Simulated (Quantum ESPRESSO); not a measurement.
Relaxation of cell and atoms of SnSe₂ (part 1 of 3)

The run: relaxation of cell and atoms of SnSe₂ (P-3m1, 3 atoms in the cell). Method and program: Kohn-Sham DFT of a periodic cell, PBE with D3(BJ), PseudoDojo 0.4.1 SR PBE standard, no spin polarisation (Quantum ESPRESSO 7.5).

The structure derives from an entry of the Crystallography Open Database.

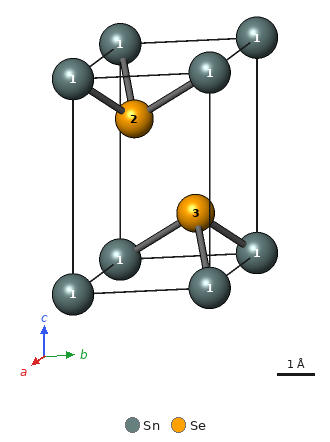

Figure 1. The structure as given in the input (ball-and-stick view of the cell of the calculation, seen slightly off an axis; atoms are numbered from 1 in the order of the input).

### Input
```
&CONTROL
  calculation = 'vc-relax'
  prefix = 'pwscf'
  outdir = './tmp'
  pseudo_dir = './pseudo'
  tprnfor = .true.
  tstress = .true.
  disk_io = 'low'
  nstep = 40
  forc_conv_thr = 0.0004
  etot_conv_thr = 1d-05
/
&SYSTEM
  ibrav = 0
  nat = 3
  ntyp = 2
  ecutwfc = 86
  nbnd = 32
  occupations = 'smearing'
  smearing = 'fd'
  degauss = 0.00367493
  vdw_corr = 'grimme-d3'
  dftd3_version = 4
/
&ELECTRONS
  conv_thr = 6d-10
  electron_maxstep = 120
  mixing_beta = 0.5
/
&IONS
  ion_dynamics = 'bfgs'
/
&CELL
  cell_dynamics = 'bfgs'
  press = 0
  press_conv_thr = 0.3
/
ATOMIC_SPECIES
Sn   118.7100 Sn.upf
Se    78.9710 Se.upf
CELL_PARAMETERS angstrom
   3.8110000000    0.0000000000    0.0000000000
  -1.9055000000    3.3004228138    0.0000000000
   0.0000000000    0.0000000000    6.1360000000
ATOMIC_POSITIONS crystal
Sn     0.0000000000    0.0000000000    0.0000000000
Se     0.6666666667    0.3333333333    0.7510000000
Se     0.3333333333    0.6666666667    0.2490000000
K_POINTS automatic
8 8 5 0 0 0
```

Run on 1 thread of Arm Neoverse V2, 24 GiB of memory available, shared host.

Launch command:
```bash
OMP_NUM_THREADS=1 pw.x -in pw.in > pw.out
```

### The program's output
```
This program is part of the open-source Quantum ESPRESSO suite
     for quantum simulation of materials; please cite
         "P. Giannozzi et al., J. Phys.:Condens. Matter 21 395502 (2009);
         "P. Giannozzi et al., J. Phys.:Condens. Matter 29 465901 (2017);
         "P. Giannozzi et al., J. Chem. Phys. 152 154105 (2020);
          URL
     in publications or presentations arising from this work. More details at

     Message from routine setup:
     using ibrav=0 with symmetry is DISCOURAGED, use correct ibrav instead

     G-vector sticks info
     --------------------
     sticks:   dense  smooth     PW     G-vecs:    dense   smooth      PW
     Sum        1237    1237    349                56157    56157    8461

     Using Slab Decomposition

     bravais-lattice index     =            0
     lattice parameter (alat)  =       7.2017  a.u.
     unit-cell volume          =     520.8234 (a.u.)^3
     number of atoms/cell      =            3
     number of atomic types    =            2
     number of electrons       =        46.00
     number of Kohn-Sham states=           32
     kinetic-energy cutoff     =      86.0000  Ry
     charge density cutoff     =     344.0000  Ry
     scf convergence threshold =      6.0E-10
     mixing beta               =       0.5000
     number of iterations used =            8  plain     mixing
     energy convergence thresh.=      1.0E-05
     force convergence thresh. =      4.0E-04
     press convergence thresh. =      3.0E-01
     Exchange-correlation= PBE
                           (   1   4   3   4   0   0   0)
     nstep                     =           40

     celldm(1)=   7.201746  celldm(2)=   0.000000  celldm(3)=   0.000000
     celldm(4)=   0.000000  celldm(5)=   0.000000  celldm(6)=   0.000000

     crystal axes: (cart. coord. in units of alat)
               a(1) = (   1.000000   0.000000   0.000000 )
               a(2) = (  -0.500000   0.866025   0.000000 )
               a(3) = (   0.000000   0.000000   1.610076 )

     reciprocal axes: (cart. coord. in units 2 pi/alat)
               b(1) = (  1.000000  0.577350 -0.000000 )
               b(2) = (  0.000000  1.154701  0.000000 )
               b(3) = (  0.000000 -0.000000  0.621089 )

     PseudoPot. # 1 for Sn read from file:
     Sn.upf
     Pseudo is Norm-conserving + core correction, Zval = 14.0
     Generated using ONCVPSP code by D. R. Hamann
     Using radial grid of 1628 points,  6 beta functions with:
                l(1) =   0
                l(2) =   0
                l(3) =   1
                l(4) =   1
                l(5) =   2
                l(6) =   2

     PseudoPot. # 2 for Se read from file:
     Se.upf
     Pseudo is Norm-conserving + core correction, Zval = 16.0
     Generated using ONCVPSP code by D. R. Hamann
     Using radial grid of 1214 points,  6 beta functions with:
                l(1) =   0
                l(2) =   0
                l(3) =   1
                l(4) =   1
                l(5) =   2
                l(6) =   2

     atomic species   valence    mass     pseudopotential
     Sn               14.00   118.71000     Sn( 1.00)
     Se               16.00    78.97100     Se( 1.00)

     12 Sym. Ops., with inversion, found

   Cartesian axes

     site n.     atom                  positions (alat units)
         1        Sn     tau(   1) = (   0.0000000   0.0000000   0.0000000  )
         2        Se     tau(   2) = (   0.5000000   0.2886751   1.2091671  )
         3        Se     tau(   3) = (  -0.0000000   0.5773503   0.4009089  )

     --------------------------------------------
     DFT-D3 Dispersion Correction (3-body terms):
     --------------------------------------------
       Reference C6 values for interpolation:

         atom   Coordination number   C6
         Se         0.000           427.35
         Se         0.990           427.57
         Se         1.981           421.05
         Sn         0.000          1255.14
         Sn         0.951          1084.09
         Sn         1.950          1010.83
         Sn         2.926           818.29
         Sn         3.912           672.20

       Values used:

         atom   Coordination number  R0_AB[au]  C6      C8
         Sn         6.509            3.957    672.20  84369.06
         Se         3.181            3.332    421.05  29958.36
         Se         3.181            3.332    421.05  29958.36

         Molecular C6 ( Ry / a.u.^6 ) =      4481.92

     number of k points=    40  Fermi-Dirac smearing, width (Ry)=  0.0037
                       cart. coord. in units 2pi/alat
        k(    1) = (   0.0000000   0.0000000   0.0000000), wk =   0.0062500
        k(    2) = (   0.0000000   0.0000000   0.1242177), wk =   0.0125000
        k(    3) = (   0.0000000   0.0000000   0.2484355), wk =   0.0125000
        k(    4) = (   0.0000000   0.1443376   0.0000000), wk =   0.0375000
        k(    5) = (   0.0000000   0.1443376   0.1242177), wk =   0.0375000
        k(    6) = (   0.0000000   0.1443376   0.2484355), wk =   0.0375000
        k(    7) = (   0.0000000   0.2886751   0.0000000), wk =   0.0375000
        k(    8) = (   0.0000000   0.2886751   0.1242177), wk =   0.0375000
        k(    9) = (   0.0000000   0.2886751   0.2484355), wk =   0.0375000
        k(   10) = (   0.0000000   0.4330127   0.0000000), wk =   0.0375000
        k(   11) = (   0.0000000   0.4330127   0.1242177), wk =   0.0375000
        k(   12) = (   0.0000000   0.4330127   0.2484355), wk =   0.0375000
        k(   13) = (   0.0000000  -0.5773503   0.0000000), wk =   0.0187500
        k(   14) = (   0.0000000  -0.5773503   0.1242177), wk =   0.0375000
        k(   15) = (   0.0000000  -0.5773503   0.2484355), wk =   0.0375000
        k(   16) = (   0.1250000   0.2165064   0.0000000), wk =   0.0375000
        k(   17) = (   0.1250000   0.2165064   0.1242177), wk =   0.0750000
        k(   18) = (   0.1250000   0.2165064   0.2484355), wk =   0.0750000
        k(   19) = (   0.1250000   0.3608439   0.0000000), wk =   0.0750000
        k(   20) = (   0.1250000   0.3608439   0.1242177), wk =   0.0750000
        k(   21) = (   0.1250000   0.3608439   0.2484355), wk =   0.0750000
        k(   22) = (   0.1250000   0.5051815   0.0000000), wk =   0.0750000
        k(   23) = (   0.1250000   0.5051815   0.1242177), wk =   0.0750000
        k(   24) = (   0.1250000   0.5051815   0.2484355), wk =   0.0750000
        k(   25) = (   0.2500000   0.4330127   0.0000000), wk =   0.0375000
        k(   26) = (   0.2500000   0.4330127   0.1242177), wk =   0.0750000
        k(   27) = (   0.2500000   0.4330127   0.2484355), wk =   0.0750000
        k(   28) = (   0.2500000   0.5773503   0.0000000), wk =   0.0375000
        k(   29) = (   0.2500000   0.5773503   0.1242177), wk =   0.0750000
        k(   30) = (   0.2500000   0.5773503   0.2484355), wk =   0.0750000
        k(   31) = (   0.0000000   0.1443376  -0.1242177), wk =   0.0375000
        k(   32) = (   0.0000000   0.1443376  -0.2484355), wk =   0.0375000
        k(   33) = (   0.0000000   0.2886751  -0.1242177), wk =   0.0375000
        k(   34) = (   0.0000000   0.2886751  -0.2484355), wk =   0.0375000
        k(   35) = (   0.0000000   0.4330127  -0.1242177), wk =   0.0375000
        k(   36) = (   0.0000000   0.4330127  -0.2484355), wk =   0.0375000
        k(   37) = (  -0.1250000   0.3608439  -0.1242177), wk =   0.0750000
        k(   38) = (  -0.1250000   0.3608439  -0.2484355), wk =   0.0750000
        k(   39) = (  -0.1250000   0.5051815  -0.1242177), wk =   0.0750000
        k(   40) = (  -0.1250000   0.5051815  -0.2484355), wk =   0.0750000

     Dense  grid:    56157 G-vectors     FFT dimensions: (  45,  45,  72)

     Initial potential from superposition of free atoms

     starting charge      45.9983, renormalised to      46.0000
     Starting wfcs are   27 randomized atomic wfcs +    5 random wfcs

     Self-consistent Calculation

     iteration #  1     ecut=    86.00 Ry     beta= 0.50
     Davidson diagonalization with overlap
     ethr =  1.00E-02,  avg # of iterations =  6.0

     Threshold (ethr) on eigenvalues was too large:
     Diagonalizing with lowered threshold

     Davidson diagonalization with overlap
     ethr =  1.65E-04,  avg # of iterations =  4.0

     total energy              =    -642.68375506 Ry
     estimated scf accuracy    <       0.07478672 Ry

     iteration #  2     ecut=    86.00 Ry     beta= 0.50
     Davidson diagonalization with overlap
     ethr =  1.63E-04,  avg # of iterations =  2.2

     total energy              =    -642.69608259 Ry
     estimated scf accuracy    <       0.01553577 Ry

     iteration #  3     ecut=    86.00 Ry     beta= 0.50
     Davidson diagonalization with overlap
     ethr =  3.38E-05,  avg # of iterations =  2.7

     total energy              =    -642.69925935 Ry
     estimated scf accuracy    <       0.00305416 Ry

     iteration #  4     ecut=    86.00 Ry     beta= 0.50
     Davidson diagonalization with overlap
     ethr =  6.64E-06,  avg # of iterations =  4.8

     total energy              =    -642.69966637 Ry
     estimated scf accuracy    <       0.00025384 Ry

     iteration #  5     ecut=    86.00 Ry     beta= 0.50
     Davidson diagonalization with overlap
     ethr =  5.52E-07,  avg # of iterations =  2.9

     total energy              =    -642.69968625 Ry
     estimated scf accuracy    <       0.00000716 Ry

     iteration #  6     ecut=    86.00 Ry     beta= 0.50
     Davidson diagonalization with overlap
     ethr =  1.56E-08,  avg # of iterations =  2.1

     total energy              =    -642.69968771 Ry
     estimated scf accuracy    <       0.00000067 Ry

     iteration #  7     ecut=    86.00 Ry     beta= 0.50
     Davidson diagonalization with overlap
     ethr =  1.45E-09,  avg # of iterations =  2.0

     total energy              =    -642.69968786 Ry
     estimated scf accuracy    <       0.00000003 Ry

     iteration #  8     ecut=    86.00 Ry     beta= 0.50
     Davidson diagonalization with overlap
     ethr =  6.52E-11,  avg # of iterations =  2.6

     total energy              =    -642.69968787 Ry
     estimated scf accuracy    <          4.4E-09 Ry

     iteration #  9     ecut=    86.00 Ry     beta= 0.50
     Davidson diagonalization with overlap
     ethr =  9.57E-12,  avg # of iterations =  2.2

     End of self-consistent calculation

          k = 0.0000 0.0000 0.0000 (  7055 PWs)   bands (ev):

   -38.3020 -38.3020 -38.3020 -38.3020 -38.2484 -38.2484 -38.2478 -38.2478
   -38.2295 -38.2292 -12.7210 -12.7210 -12.6826 -12.6690 -12.6690  -5.4305
    -3.6520   2.5204   7.8867   7.8867   8.1818   8.1818   8.5879   9.6513
    11.5372  13.2197  13.2197  16.7210  17.5314  17.5314  18.2040  18.7746

          k = 0.0000 0.0000 0.1242 (  7030 PWs)   bands (ev):

   -38.3020 -38.3020 -38.3020 -38.3020 -38.2484 -38.2484 -38.2478 -38.2478
   -38.2294 -38.2293 -12.7210 -12.7210 -12.6826 -12.6690 -12.6690  -5.3785
    -3.7636   2.7925   7.7171   7.8479   7.8479   8.2418   8.2418  10.3182
    11.5416  13.1221  13.1221  16.9468  17.2996  17.2996  17.5555  19.2426

          k = 0.0000 0.0000 0.2484 (  7060 PWs)   bands (ev):

   -38.3020 -38.3020 -38.3020 -38.3020 -38.2482 -38.2482 -38.2480 -38.2480
   -38.2294 -38.2293 -12.7210 -12.7210 -12.6825 -12.6690 -12.6690  -5.2798
    -3.9533   3.3281   6.7154   7.8028   7.8028   8.3220   8.3220  10.9198
    11.5175  12.9722  12.9722  16.8167  17.0168  17.0168  17.5695  19.2702

          k = 0.0000 0.1443 0.0000 (  7019 PWs)   bands (ev):

   -38.3020 -38.3020 -38.3019 -38.3019 -38.2484 -38.2484 -38.2478 -38.2478
   -38.2294 -38.2292 -12.7284 -12.7152 -12.6784 -12.6726 -12.6683  -5.2741
    -3.5512   2.5439   6.4533   7.3082   7.4409   8.4352   8.5938  10.6810
    12.2216  13.0287  13.5221  16.2734  17.0536  17.7142  17.9571  18.3648

          k = 0.0000 0.1443 0.1242 (  7029 PWs)   bands (ev):

   -38.3020 -38.3020 -38.3019 -38.3019 -38.2484 -38.2483 -38.2479 -38.2478
   -38.2294 -38.2292 -12.7284 -12.7152 -12.6784 -12.6726 -12.6683  -5.2227
    -3.6576   2.7571   6.5501   7.3875   7.4161   8.0205   8.3160  10.7625
    12.3761  13.1820  13.6132  16.2224  16.7912  17.3844  18.1503  19.0838

          k = 0.0000 0.1443 0.2484 (  7037 PWs)   bands (ev):

   -38.3020 -38.3020 -38.3019 -38.3019 -38.2483 -38.2482 -38.2480 -38.2480
   -38.2293 -38.2293 -12.7285 -12.7152 -12.6783 -12.6726 -12.6683  -5.1254
    -3.8397   3.1723   6.7359   6.8398   7.4211   7.6999   8.2862  10.8930
    12.4077  13.4896  13.5128  15.8351  16.9261  17.2942  18.0677  19.4073

          k = 0.0000 0.2887 0.0000 (  7028 PWs)   bands (ev):

   -38.3020 -38.3019 -38.3017 -38.3017 -38.2484 -38.2484 -38.2480 -38.2478
   -38.2293 -38.2291 -12.7489 -12.7044 -12.6828 -12.6642 -12.6635  -4.8288
    -3.3153   2.3882   4.9762   6.2363   6.5887   8.3742   8.4431  10.5752
    12.5325  13.9904  14.3005  15.1951  16.8267  18.2444  18.2615  19.0006

          k = 0.0000 0.2887 0.1242 (  7029 PWs)   bands (ev):

   -38.3020 -38.3019 -38.3017 -38.3017 -38.2484 -38.2484 -38.2480 -38.2478
   -38.2293 -38.2291 -12.7490 -12.7044 -12.6828 -12.6642 -12.6635  -4.7800
    -3.4021   2.3952   5.3287   6.2659   6.6618   7.8863   8.2904  10.1954
    12.9097  14.2566  14.9155  15.3993  16.7373  17.3827  18.0043  19.1528

          k = 0.0000 0.2887 0.2484 (  7026 PWs)   bands (ev):

   -38.3020 -38.3019 -38.3017 -38.3017 -38.2483 -38.2483 -38.2481 -38.2480
   -38.2292 -38.2292 -12.7490 -12.7044 -12.6828 -12.6641 -12.6635  -4.6881
    -3.5568   2.5433   5.3515   6.6927   6.7400   7.2146   8.1514  10.1429
    13.1633  14.3513  14.6996  15.4380  16.9620  17.5508  18.1565  18.8236

          k = 0.0000 0.4330 0.0000 (  7008 PWs)   bands (ev):

   -38.3020 -38.3019 -38.3015 -38.3014 -38.2484 -38.2484 -38.2480 -38.2478
   -38.2291 -38.2290 -12.7710 -12.6992 -12.6901 -12.6529 -12.6512  -4.1995
    -3.1531   1.7403   4.3385   5.6261   6.0800   7.8137   8.3263   9.9269
    12.5111  14.0916  14.2458  15.5194  17.9861  18.6904  19.8223  20.8724

          k = 0.0000 0.4330 0.1242 (  7010 PWs)   bands (ev):

   -38.3020 -38.3019 -38.3015 -38.3014 -38.2484 -38.2484 -38.2481 -38.2479
   -38.2291 -38.2290 -12.7711 -12.6992 -12.6902 -12.6529 -12.6512  -4.1594
    -3.2014   1.6411   4.4374   5.9288   6.1421   7.6403   8.1745   9.5756
    12.7264  14.4102  14.6595  15.5717  17.2870  18.4612  19.5487  19.7812

          k = 0.0000 0.4330 0.2484 (  7002 PWs)   bands (ev):

   -38.3020 -38.3019 -38.3015 -38.3014 -38.2483 -38.2483 -38.2481 -38.2480
   -38.2291 -38.2291 -12.7712 -12.6993 -12.6902 -12.6529 -12.6511  -4.0831
    -3.2986   1.6376   4.1973   6.2331   6.5699   7.4760   7.9794   9.4877
    13.0483  14.2248  14.7921  14.7953  17.9971  18.8106  19.2459  19.5107

          k = 0.0000-0.5774 0.0000 (  7016 PWs)   bands (ev):

   -38.3020 -38.3019 -38.3014 -38.3014 -38.2485 -38.2485 -38.2480 -38.2478
   -38.2291 -38.2290 -12.7804 -12.6985 -12.6930 -12.6470 -12.6458  -3.7697
    -3.2149   1.3549   4.0978   5.6798   5.8995   7.3823   8.2682   9.7266
    12.3833  14.0321  14.0626  15.8492  18.5966  19.3258  20.7950  21.4141

          k = 0.0000-0.5774 0.1242 (  7016 PWs)   bands (ev):

   -38.3020 -38.3019 -38.3014 -38.3014 -38.2484 -38.2484 -38.2481 -38.2479
   -38.2291 -38.2290 -12.7805 -12.6985 -12.6930 -12.6470 -12.6457  -3.7406
    -3.2369   1.3067   3.9264   5.9283   5.9515   7.6763   8.1346   9.4664
    12.5217  14.2641  14.3379  14.9414  18.1551  19.7479  20.6371  21.1824

          k = 0.0000-0.5774 0.2484 (  6998 PWs)   bands (ev):
```

The PBE+D3(BJ) cell relaxation behind this (3 atoms in its input) needed 25 min of wall time on one thread of Arm Neoverse V2. The machine was shared, so the time is rough.
